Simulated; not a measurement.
# BeH₂O₂, MgH₂O₂, CaH₂O₂ and SrH₂O₂: how the bands change down the column

BeH₂O₂, MgH₂O₂, CaH₂O₂ and SrH₂O₂ in single layers of one structure, each computed with PBE. They differ in one element alone, Be, Mg, Ca and Sr, which stand in one column of the periodic table. Each panel has its zero at its own valence-band top.

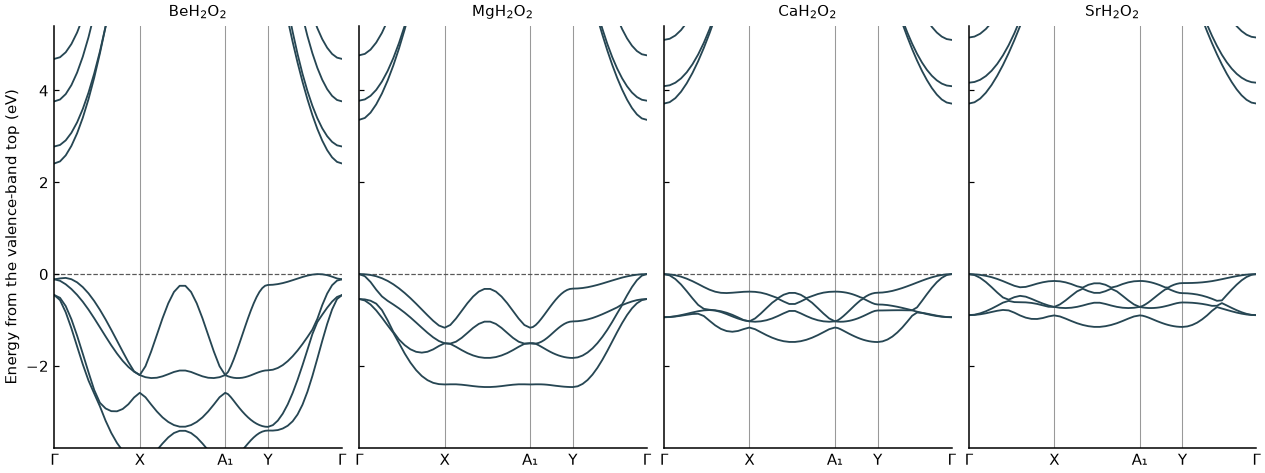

| compound | a (Å) | gap on the path (eV) | kind | valence top | conduction bottom |
| --- | --- | --- | --- | --- | --- |
| BeH₂O₂ | 2.77 | 2.41 | indirect | between Γ and Y (about 33 % of the way from Γ) | Γ |
| MgH₂O₂ | 3.19 | 3.36 | direct | Γ | Γ |
| CaH₂O₂ | 3.63 | 3.71 | direct | Γ | Γ |
| SrH₂O₂ | 3.91 | 3.71 | direct | Γ | Γ |

The gap doesn't follow the column: BeH₂O₂ has 2.41 eV, MgH₂O₂ has 3.36 eV, CaH₂O₂ has 3.71 eV and SrH₂O₂ has 3.71 eV. BeH₂O₂ is indirect, MgH₂O₂ is direct, CaH₂O₂ is direct and SrH₂O₂ is direct.

Measured cost of the runs behind these results (SCF and bands, PBE, 5 atoms, cutoff 420 eV), on shared hosts:

| formula | k-mesh | hardware | wall time |
| --- | --- | --- | --- |
| BeH2O2 | 11×11×1 | 4 threads of Intel Xeon Platinum 8488C (Sapphire Rapids) | 2.6 s |
| MgH2O2 | 10×10×1 | 4 threads of Intel Xeon Platinum 8375C at 2.90GHz (Ice Lake) | 2.6 s |
| CaH2O2 | 8×8×1 | 4 threads of Intel Xeon Platinum 8375C at 2.90GHz (Ice Lake) | 2.4 s |
| SrH2O2 | 8×8×1 | 4 threads of Intel Xeon 6975P-C (Granite Rapids) | 3 s |
